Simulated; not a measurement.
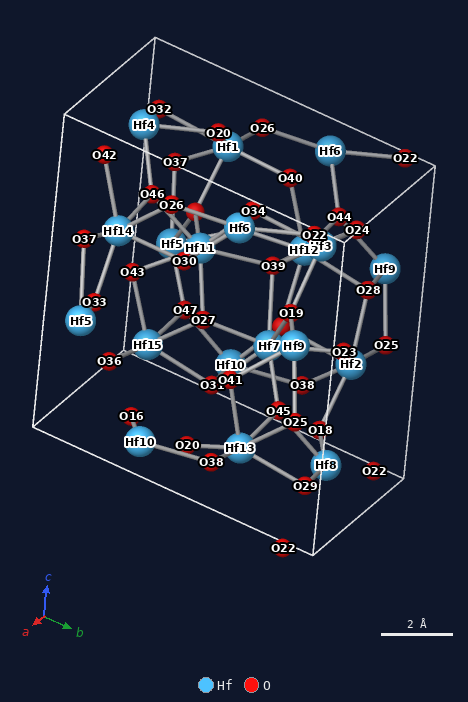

Fig. 1: The structure (ball-and-stick view of the cell of the calculation, seen slightly off an axis; atoms are numbered from 1 in the order of the input). An atom can appear more than once, as a periodic image.

# Single-point calculation, with input and output: Hf₁₅O₃₂ (part 1 of 2)

- system: Hf₁₅O₃₂ (defect cell, 47 atoms in the cell)
- method: DFT, PBE, plane waves, PAW, spin-polarised

The structure derives from a Materials Project entry. Figures and captions count atoms from 1; the log counts them from 0 in places.

## Input
```yaml
crystal:
  lattice:
    - [5.2938031705, -5.0692316809, -5.1009636625]
    - [-5.2938031705, -5.0692316809, 5.1009636625]
    - [-5.2938031705, 5.0692316809, -5.1009636625]
  atoms:
    - { symbol: Hf, position: [0.2378595397, 0.3534826581, 0.8545538605] }
    - { symbol: Hf, position: [0.246939311, 0.8507212539, 0.364799235] }
    - { symbol: Hf, position: [0.7463523416, 0.8498222045, 0.8656463178] }
    - { symbol: Hf, position: [0.4894488831, 0.1311450134, 0.8949952997] }
    - { symbol: Hf, position: [0.9881604342, 0.1234763385, 0.3878580089] }
    - { symbol: Hf, position: [0.9942584827, 0.6352748893, 0.8964847468] }
    - { symbol: Hf, position: [0.4954687391, 0.6342786182, 0.3966003064] }
    - { symbol: Hf, position: [0.5149004701, 0.8760392914, 0.118360924] }
    - { symbol: Hf, position: [0.0129470372, 0.8682918279, 0.6200891869] }
    - { symbol: Hf, position: [0.0241170904, 0.3776014295, 0.1145103445] }
    - { symbol: Hf, position: [0.518733583, 0.3732538919, 0.6067364144] }
    - { symbol: Hf, position: [0.2743976256, 0.6601081038, 0.6581149048] }
    - { symbol: Hf, position: [0.7522393866, 0.6446567943, 0.1368749425] }
    - { symbol: Hf, position: [0.7603116231, 0.1566412215, 0.6329994691] }
    - { symbol: Hf, position: [0.2716137101, 0.1572176536, 0.1493063865] }
    - { symbol: O, position: [0.7702804142, 0.2672253274, 0.0872397655], spin: 0.286 }
    - { symbol: O, position: [0.2718868347, 0.2738860071, 0.6212354255] }
    - { symbol: O, position: [0.2745789538, 0.7739758113, 0.1299355259] }
    - { symbol: O, position: [0.7732227257, 0.7761960699, 0.6268759063] }
    - { symbol: O, position: [0.5207543622, 0.3959740175, 0.9862998759] }
    - { symbol: O, position: [0.083554248, 0.3906237719, 0.5657136872], spin: 0.286 }
    - { symbol: O, position: [0.0255575571, 0.9018066591, 0.9902918177] }
    - { symbol: O, position: [0.5236645966, 0.9002172829, 0.4928026406] }
    - { symbol: O, position: [0.5271802221, 0.9035341265, 0.8851974389] }
    - { symbol: O, position: [0.0227737967, 0.8989526943, 0.3903249871] }
    - { symbol: O, position: [0.02329551, 0.4032735341, 0.8825446715] }
    - { symbol: O, position: [0.5016171852, 0.4027380396, 0.3855957868], spin: 0.286 }
    - { symbol: O, position: [0.2751631562, 0.8908650975, 0.6254428914] }
    - { symbol: O, position: [0.7722558178, 0.8845155127, 0.119752762] }
    - { symbol: O, position: [0.7705616012, 0.3936754033, 0.6358588243], spin: 0.286 }
    - { symbol: O, position: [0.272508495, 0.3897714691, 0.1156073346] }
    - { symbol: O, position: [0.2315305456, 0.1033159532, 0.8700748535] }
    - { symbol: O, position: [0.737597397, 0.0924394717, 0.3723106382], spin: 0.286 }
    - { symbol: O, position: [0.7337120962, 0.6002947028, 0.8728179125] }
    - { symbol: O, position: [0.2321395071, 0.5961885051, 0.378179665] }
    - { symbol: O, position: [0.4569349997, 0.0838499599, 0.1107846153], spin: 0.286 }
    - { symbol: O, position: [0.9771172935, 0.1038445433, 0.6384088176] }
    - { symbol: O, position: [0.9847591584, 0.6164556071, 0.1369090114] }
    - { symbol: O, position: [0.488181444, 0.6182871813, 0.6437056055] }
    - { symbol: O, position: [0.3662962756, 0.6123191153, 0.8920807199] }
    - { symbol: O, position: [0.8698210416, 0.6199671239, 0.3738268026], spin: 0.286 }
    - { symbol: O, position: [0.8392397058, 0.1050613299, 0.8745896067] }
    - { symbol: O, position: [0.334379642, 0.0980359492, 0.3716513946] }
    - { symbol: O, position: [0.097726784, 0.7162395707, 0.7443157339] }
    - { symbol: O, position: [0.6012706117, 0.7193273264, 0.2502936047] }
    - { symbol: O, position: [0.5781375646, 0.206537152, 0.7251272079] }
    - { symbol: O, position: [0.0836891049, 0.2180462023, 0.2385745024] }
  host:
    lattice:
      - [5.2938031705, 0.0, 0.0]
      - [0.0, 5.0692316809, 0.0]
      - [0.0, 0.0, 5.1009636625]
    atoms:
      - { symbol: Hf, position: [0.0326151828, 0.2662882333, 0.2399855767] }
      - { symbol: Hf, position: [0.4673848172, 0.2662882333, 0.7399855767] }
      - { symbol: Hf, position: [0.5326151828, 0.7337117667, 0.2399855767] }
      - { symbol: Hf, position: [0.9673848172, 0.7337117667, 0.7399855767] }
      - { symbol: O, position: [0.3653937051, 0.0675957336, 0.3831526624] }
      - { symbol: O, position: [0.1346062949, 0.0675957336, 0.8831526624] }
      - { symbol: O, position: [0.7291834422, 0.4628124109, 0.4898617608] }
      - { symbol: O, position: [0.7708165578, 0.4628124109, 0.9898617608] }
      - { symbol: O, position: [0.2708165578, 0.5371875891, 0.9898617608] }
      - { symbol: O, position: [0.2291834422, 0.5371875891, 0.4898617608] }
      - { symbol: O, position: [0.8653937051, 0.9324042664, 0.3831526624] }
      - { symbol: O, position: [0.6346062949, 0.9324042664, 0.8831526624] }
basis:
  ecutwfc: 420
  xc_grid: 2
kpoints:
  mp_grid: { grid: [2, 2, 2], shift: [0.5, 0.5, 0.5] }
hamiltonian:
  xc: pbe
scf:
  occupations: { method: gaussian, width: 0.01 }
output:
  forces: true
  eigenvalues: true
magnetization:
  spin_polarized: true
accuracy: high
```

Machine: 4 threads of Arm Neoverse V1, 24 GiB of memory available, shared host.

Launched with:
```bash
dft run input.yaml --threads 4 --pin off --max-ram 10240MiB --backend cpu --events-out ev --progress --plain --runs-dir out
```

## What the program printed
```
Engine: dft, aarch64-unknown-linux-gnu
Pseudopotentials: kind: paw
Pseudopotential: Hf, paw, valence charge 26, recommended cutoff 420 eV (normal), Hf.paw
Pseudopotential: O, paw, valence charge 6, recommended cutoff 420 eV (normal), O.paw
Functional definition: PBE
  parameter kappa = 0.804
  parameter beta = 0.06672455060314922
  exchange = pbe_x(kappa = kappa, mu = beta*pi^2/3)
  correlation = pbe_c(beta = beta)
Crystal: 47 atoms, lattice volume = 547.548 Å³
Basis set: ecut = 420 eV, 10661 PW (Γ), exchange–correlation on 144×144×144 points (8 copies of the dense FFT grid, shifted against one another)
Bands: 351, of which v1, the nominal top of the filled ones, is band 291 counted from 1 (290 counted from 0)
Symmetry: 1 space group operations
Space group: P1 (ITA 1), of the structure as read, at distance tolerance 8.2e-5 Å
Magnetic group: BNS 1.1 (UNI 1), of the structure as read, at distance tolerance 8.2e-5 Å
k-points: 4 of 8 (time reversal used)
Non-local potential: Hf, projectors of the file, l = 0: 3, l = 1: 2, l = 2: 2, l = 3: 3
Non-local potential: O, projectors of the file, l = 0: 2, l = 1: 2, l = 2: 1
PAW form: soft (Blöchl's): semilocal exchange-correlation on the pseudo side does not see the compensation charge
PAW one-centre angular grid: Hf, 590 points (default); XC on 64 Gauss nodes
PAW one-centre angular grid: O, 110 points (default); XC on 64 Gauss nodes
Initial density: superposition of atomic densities (chi_scale 0.1, normalization cell, long waves kept (reshape's long-wave potential 0.24 eV rms))
Starting moments: Σ|m| = 2.002 μB on 7 of 47 sites
Initial wavefunctions: pseudopotential atomic-orbital guess
Functional: x = pbe(κ = 0.804, μ = 0.2195149727645171), c = pbe(β = 0.06672455060314922)
SCF iter   1: F=—  HF=-254060.264694 eV  |F-HF|=—  |Δ(HF+E_count)|=         —  Δρ=6.07e-2 (↑4.63e-2 ↓6.07e-2)  dr2=6.80e1  dr2_m=1.48e0  M=4.000 μB ∫|m|=4.156 μB  β_m=0.30  ethr=3.10e-3  ⟨swp⟩=5.2  Hψ=8304  notcnv=0  defer=297
Mixer restart at iter 1: flushing history
preconditioner: auto → Resta (q_TF=auto, 2.756 Å⁻¹)  ε∞=5.0  [insulator: Δε(μ)=0.168 eV  Ē_g=18.588 eV  σ=0.010 eV  W_gap=1.00  n_scr=192 (ndim 8)  ℏωp=37.3 eV  f_vac=0.026  D(μ)=0.00/eV (n_scr^D=0)  ε∞_Penn≈5.0]
spin=Collinear: Resta preconditioning applied to the charge; magnetization (m = ρ↑ − ρ↓) channel mixes plain (no charge-response kernel on spin).
SCF iter   2: F=—  HF=-254045.564358 eV  |F-HF|=—  |Δ(HF+E_count)|=    1.47e1  Δρ=3.68e-2 (↑2.79e-2 ↓3.68e-2)  dr2=2.29e1  dr2_m=9.79e-1  M=4.000 μB ∫|m|=4.175 μB  β_m=0.46  ethr=3.10e-3  ⟨swp⟩=2.1  Hψ=4872  notcnv=0  defer=448
SCF iter   3: F=—  HF=-254045.053965 eV  |F-HF|=—  |Δ(HF+E_count)|=   5.10e-1  Δρ=1.75e-2 (↑1.33e-2 ↓1.75e-2)  dr2=4.45e0  dr2_m=2.26e-1  M=4.000 μB ∫|m|=4.257 μB  β_m=0.58  ethr=3.10e-3  ⟨swp⟩=2.6  Hψ=5038  notcnv=0  defer=448
SCF iter   4: F=—  HF=-254048.150513 eV  |F-HF|=—  |Δ(HF+E_count)|=    3.10e0  Δρ=7.54e-3 (↑7.54e-3 ↓6.85e-3)  dr2=9.48e-1  dr2_m=3.28e-2  M=4.000 μB ∫|m|=4.303 μB  β_m=0.65  ethr=7.64e-4  ⟨swp⟩=2.5  Hψ=5180  notcnv=0  defer=448
SCF iter   5: F=—  HF=-254048.470900 eV  |F-HF|=—  |Δ(HF+E_count)|=   3.20e-1  Δρ=1.20e-2 (↑3.19e-3 ↓1.20e-2)  dr2=1.38e0  dr2_m=1.59e-1  M=4.000 μB ∫|m|=4.359 μB  β_m=0.66  ethr=1.63e-4  ⟨swp⟩=2.5  Hψ=4837  notcnv=0  defer=448
SCF iter   6: F=—  HF=-254048.488172 eV  |F-HF|=—  |Δ(HF+E_count)|=   1.73e-2  Δρ=8.85e-3 (↑2.75e-3 ↓8.85e-3)  dr2=7.59e-1  dr2_m=6.62e-2  M=4.000 μB ∫|m|=4.377 μB  β_m=0.55  ethr=1.63e-4  ⟨swp⟩=2.2  Hψ=4574  notcnv=0  defer=446
SCF iter   7: F=—  HF=-254048.432892 eV  |F-HF|=—  |Δ(HF+E_count)|=   5.53e-2  Δρ=3.92e-3 (↑1.09e-3 ↓3.92e-3)  dr2=1.20e-1  dr2_m=1.63e-2  M=4.000 μB ∫|m|=4.391 μB  β_m=0.54  ethr=1.30e-4  ⟨swp⟩=2.5  Hψ=3315  notcnv=0  defer=440
SCF iter   8: F=—  HF=-254048.437993 eV  |F-HF|=—  |Δ(HF+E_count)|=         —  Δρ=1.45e-3 (↑5.34e-4 ↓1.45e-3)  dr2=1.30e-2  dr2_m=2.90e-3  M=4.000 μB ∫|m|=4.391 μB  β_m=0.54  ethr=2.06e-5  ⟨swp⟩=2.0  Hψ=2982  notcnv=0  defer=440
Mixer restart at iter 8: flushing history
SCF iter   9: F=—  HF=-254048.447202 eV  |F-HF|=—  |Δ(HF+E_count)|=   9.21e-3  Δρ=8.87e-4 (↑4.48e-4 ↓8.87e-4)  dr2=5.11e-3  dr2_m=1.37e-3  M=4.000 μB ∫|m|=4.392 μB  β_m=0.77  ethr=2.24e-6  ⟨swp⟩=2.0  Hψ=4569  notcnv=0  defer=440
SCF iter  10: F=—  HF=-254048.449926 eV  |F-HF|=—  |Δ(HF+E_count)|=   2.72e-3  Δρ=1.98e-4 (↑1.48e-4 ↓1.98e-4)  dr2=8.56e-4  dr2_m=2.97e-5  M=4.000 μB ∫|m|=4.393 μB  β_m=0.78  ethr=8.77e-7  ⟨swp⟩=2.0  Hψ=4636  notcnv=0  defer=440
SCF iter  11: F=—  HF=-254048.450020 eV  |F-HF|=—  |Δ(HF+E_count)|=   9.42e-5  Δρ=2.35e-4 (↑8.93e-5 ↓2.35e-4)  dr2=4.34e-4  dr2_m=6.18e-5  M=4.000 μB ∫|m|=4.392 μB  β_m=0.75  ethr=1.47e-7  ⟨swp⟩=2.0  Hψ=5122  notcnv=0  defer=440
SCF iter  12: F=—  HF=-254048.450085 eV  |F-HF|=—  |Δ(HF+E_count)|=   6.50e-5  Δρ=1.16e-4 (↑4.75e-5 ↓1.16e-4)  dr2=1.33e-4  dr2_m=1.26e-5  M=4.000 μB ∫|m|=4.392 μB  β_m=0.87  ethr=7.45e-8  ⟨swp⟩=2.0  Hψ=4482  notcnv=0  defer=440
SCF iter  13: F=—  HF=-254048.450150 eV  |F-HF|=—  |Δ(HF+E_count)|=   6.47e-5  Δρ=5.08e-5 (↑3.80e-5 ↓5.08e-5)  dr2=4.28e-5  dr2_m=1.09e-6  M=4.000 μB ∫|m|=4.392 μB  β_m=0.83  ethr=2.29e-8  ⟨swp⟩=2.0  Hψ=4638  notcnv=0  defer=440
SCF iter  14: F=—  HF=-254048.450160 eV  |F-HF|=—  |Δ(HF+E_count)|=   1.01e-5  Δρ=2.50e-5 (↑1.71e-5 ↓2.50e-5)  dr2=8.66e-6  dr2_m=4.04e-7  M=4.000 μB ∫|m|=4.392 μB  β_m=0.77  ethr=7.35e-9  ⟨swp⟩=2.0  Hψ=4548  notcnv=0  defer=440
SCF iter  15: F=—  HF=-254048.450162 eV  |F-HF|=—  |Δ(HF+E_count)|=   2.02e-6  Δρ=1.15e-5 (↑7.19e-6 ↓1.15e-5)  dr2=1.43e-6  dr2_m=1.24e-7  M=4.000 μB ∫|m|=4.392 μB  β_m=0.76  ethr=1.49e-9  ⟨swp⟩=2.0  Hψ=5042  notcnv=0  defer=440
SCF iter  16: F=—  HF=-254048.450162 eV  |F-HF|=—  |Δ(HF+E_count)|=   4.12e-7  Δρ=5.04e-6 (↑2.71e-6 ↓5.04e-6)  dr2=2.08e-7  dr2_m=3.85e-8  M=4.000 μB ∫|m|=4.392 μB  β_m=0.84  ethr=2.46e-10  ⟨swp⟩=2.0  Hψ=4558  notcnv=0  defer=440
SCF iter  17: F=—  HF=-254048.450162 eV  |F-HF|=—  |Δ(HF+E_count)|=   1.34e-7  Δρ=3.01e-6 (↑2.08e-6 ↓3.01e-6)  dr2=1.14e-7  dr2_m=6.75e-9  M=4.000 μB ∫|m|=4.392 μB  β_m=0.80  ethr=3.57e-11  ⟨swp⟩=2.0  Hψ=4657  notcnv=0  defer=440
SCF iter  18: F=—  HF=-254048.450162 eV  |F-HF|=—  |Δ(HF+E_count)|=   2.93e-8  Δρ=5.11e-6 (↑7.83e-7 ↓5.11e-6)  dr2=2.09e-7  dr2_m=3.04e-8  M=4.000 μB ∫|m|=4.392 μB  β_m=0.85  ethr=1.96e-11  ⟨swp⟩=2.0  Hψ=4654  notcnv=0  defer=440
SCF iter  19: F=—  HF=-254048.450162 eV  |F-HF|=—  |Δ(HF+E_count)|=   4.22e-9  Δρ=3.97e-6 (↑4.99e-7 ↓3.97e-6)  dr2=1.32e-7  dr2_m=1.77e-8  M=4.000 μB ∫|m|=4.392 μB  β_m=0.81  ethr=1.96e-11  ⟨swp⟩=2.0  Hψ=3766  notcnv=0  defer=440
SCF iter  20: F=-254048.450162 eV  HF=-254048.450162 eV  |F-HF|=9.66e-9  |Δ(HF+E_count)|=   3.99e-9  Δρ=1.05e-6 (↑4.16e-7 ↓1.05e-6)  dr2=1.18e-8  dr2_m=8.15e-10  M=4.000 μB ∫|m|=4.392 μB  ethr=1.72e-11  ⟨swp⟩=11.0  Hψ=11343  notcnv=0
SCF 1 converged in 20 iterations: F = -254048.450162 eV  dr2 = 1.18e-8
  greatest PAW one-centre occupation: 0.999 electrons in one spin orbital (limit 2), on the Hf atom at site 3 (counted from 0), in its partial waves of l = 0
```

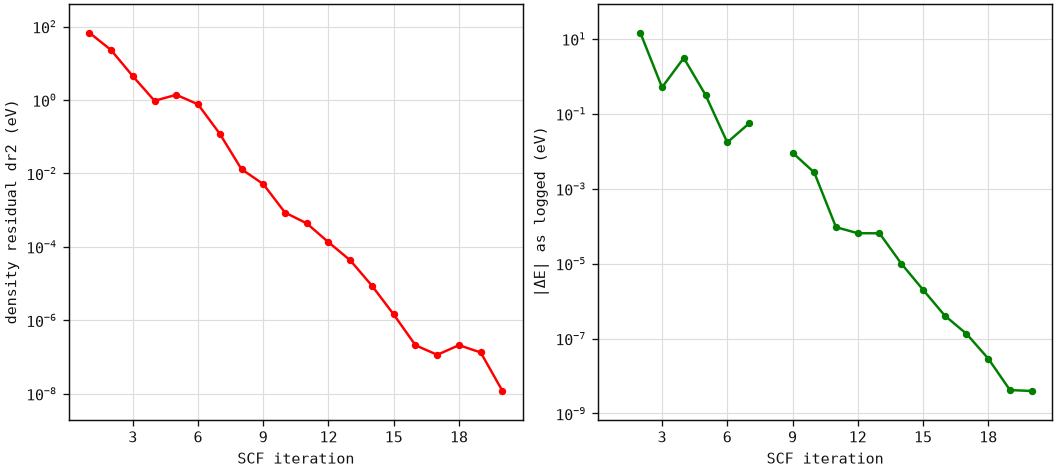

Fig. 2: Convergence of the self-consistent field: density residual dr2 and size of the energy change against the SCF iteration. The residual falls almost steadily, with no more than small rises.

```
SCF converged after 20 iterations
Magnetization: 4.0000 μB (293.0000 up, 289.0000 down)
Absolute magnetization: 4.4079 μB (∫|ρ↑−ρ↓|, with the PAW one-centre terms)
Spin contamination: 0.0168 ħ² per cell (⟨S²⟩ above its minimum at these occupations)
Per-site moments (μB) at R_I (Å): [(-0.0022343094676453967, 0.8411393311105869), (-0.0017234782351519236, 0.8404528514317826), (-0.0014859040850654717, 0.8643794997133746), (-0.004554077826567159, 0.8568941710962554), (-0.0014451474376905849, 0.8418261091816425), (-0.0002916391084584096, 0.8457777049281187), (-0.00014505102708388862, 0.8366146771995137), (-0.002466231180387376, 0.8520147214328815), (-0.00414598325740951, 0.8383646072780243), (-0.005451686649557351, 0.83056865832691), (-0.0027135635169518325, 0.8372983534436353), (-0.0016884931611494465, 0.8557169395459567), (-0.003878111733254824, 0.8294444537440564), (-0.004801013915759802, 0.8548119266448838), (-0.0016381997291515678, 0.8572301788894612), (0.45794622516080696, 0.83056865832691), (0.3494146271775851, 0.8788242422229252), (0.02133845116659007, 0.8520147214328815), (0.04441789222235492, 0.8383646072780243), (0.04936963327565103, 0.8294444537440564), (0.45798803681474615, 0.8556554988343203), (0.01912852238688723, 0.8643653318977251), (0.028599390874798517, 0.8548119266448838), (0.012415194029424256, 0.8889631928645261), (0.1729245514913175, 0.8825923956252862), (0.007931493533087043, 0.8862657529260187), (0.055522154202666686, 0.8372983534436353), (0.02619577539932989, 0.8887107085761056), (0.006808562405649539, 0.8716371020318148), (0.21493936489010707, 0.8571494760809614), (0.010143680135948723, 0.8860313629225081), (0.05878202150142471, 0.8725042853212025), (0.14683403475216492, 0.8615180449675471), (0.006624005463263667, 0.8887872950653457), (0.003193656533358557, 0.870822386411113), (0.1546344276304907, 0.8572301788894612), (0.05550941661393558, 0.8818571133722083), (0.02419340830052825, 0.8920560731205962), (0.007506001740778441, 0.8701185030154361), (0.020824678451412563, 0.8411393311105869), (0.6524489848656339, 0.8770994446417226), (0.33111833841053206, 0.8643794997133746), (0.055864893277230716, 0.8404528514317826), (0.04789521852755348, 0.8457777049281187), (0.038037480344595184, 0.8366146771995137), (0.2059354677986555, 0.8695685748910891), (0.021853809345414983, 0.8418261091816425)]
Free energy (F): -254048.450162 eV
Harris-Foulkes:  -254048.450162 eV  (|F-HF|=9.66e-9)
Internal energy: -254048.449166 eV  (E = F + TS)
E sigma→0 (E₀):  -254048.449664 eV
Entropy (-TS):   -0.000997 eV (-0.021 meV/atom)
Fermi energy:    13.407885 eV
--- Per-component energies (eV) ---
  E_band       = -336.310687
  E_kinetic    = 11905.092210
  E_local      = -96325.804305  (includes V_loc(G=0)·N_el)
  E_nonlocal   = -17106.381174
  E_hartree    = 43974.325706
  E_xc         = -6855.129802
  E_vxc        = -6997.649063  (∫ρ·V_xc dr)
  E_paw        = -108961.984105  (= ΣΔE_a)
  E_vpaw       = 20239.703570  (= ΣTr[D̂ρ^β])
  E_aug_tail   = 0.078576  (compensation charges beyond the density's cutoff)
  E_ewald      = -80678.646273
  E_smearing   = -0.000997  (= −TS)
  E_closure    = -0.000000  (closes the sum)
  Σ components = -254048.450162   (vs F -254048.450162, Δ=0.00e0)
```

Run time: the run behind this (47 atoms in its input) took 4.3 min of wall time on 4 threads of Arm Neoverse V1. The machine was shared, so the time is rough. The program was a development build.
